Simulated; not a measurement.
# Electron bands of SrGeO₃

SrGeO₃ in the cubic space group Pm3̄m, with a = 3.804 Å. The bands below were taken from a PBEsol calculation by the program (a plane-wave cutoff of 420 eV and 6 × 6 × 6 k-points). Dots are the computed points. Zero is the top of the valence band.

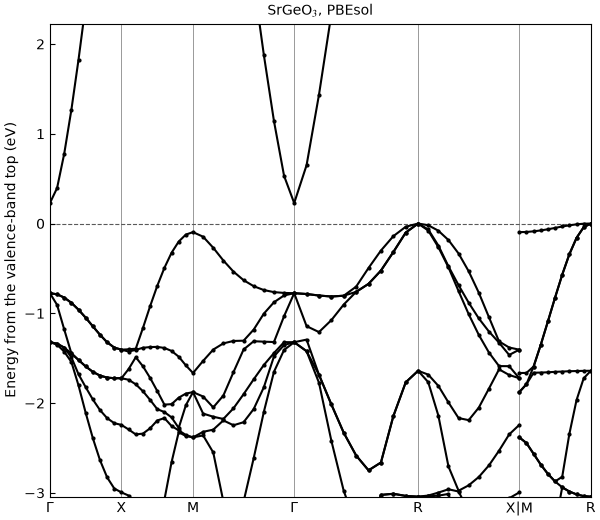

On the lines shown, the highest filled state is at R, the lowest empty one at Γ. The gap between them is 0.23 eV and indirect; the smallest vertical gap is 1.00 eV, at Γ. PBEsol as a rule gives too small a gap, so the measured one is probably larger. Spin–orbit coupling isn't included.

The run (SCF, optical response and bands, PBEsol, SrGeO3, 5 atoms, k-mesh 6×6×6, cutoff 420 eV, dense mesh 8×8×8) took 6.3 s on 8 threads of Arm Neoverse V2, shared host.
